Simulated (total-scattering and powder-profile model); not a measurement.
# When intensities mislead: texture in TiAl₂Cl₈

TiAl₂Cl₈, monoclinic, space group C2/c (No. 15), a = 17.131 Å, b = 7.708 Å, c = 11.772 Å and β = 130.8°. The lines were simulated for Mo Kα₁ and Kα₂ radiation, once for crystallites that point in all directions alike and once for a sample with a preferred orientation. Lines that stand closer than their width are drawn as one, and each pattern is scaled to its own strongest.

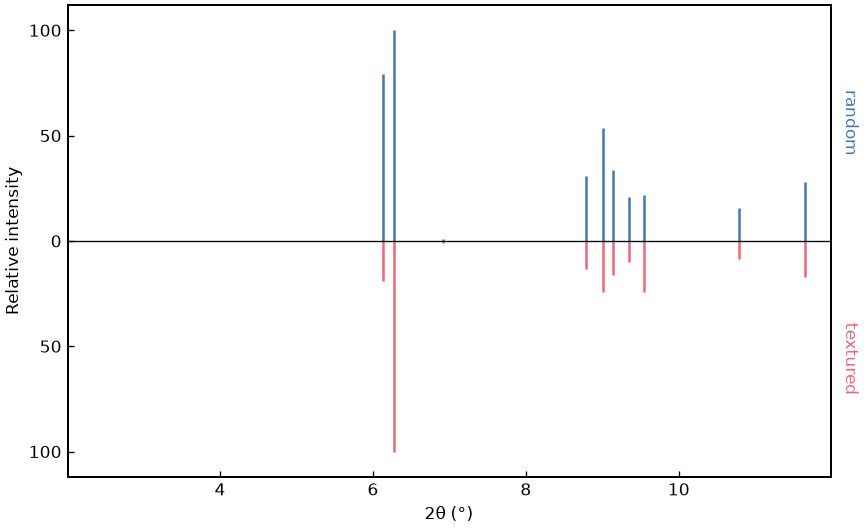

The clearest sign is the peak at 6.1°, (110): 79 % of the strongest in the random powder, 19 % in the textured one. The texture follows the March–Dollase function with parameter 1.5, over 1: crystallites lie mostly with (010) planes standing on the sample's surface, as needles do, and reflections of planes near to (010) lose. All lines stay in place. Only the intensities mislead, for instance when they are used to find atomic positions or phase fractions.
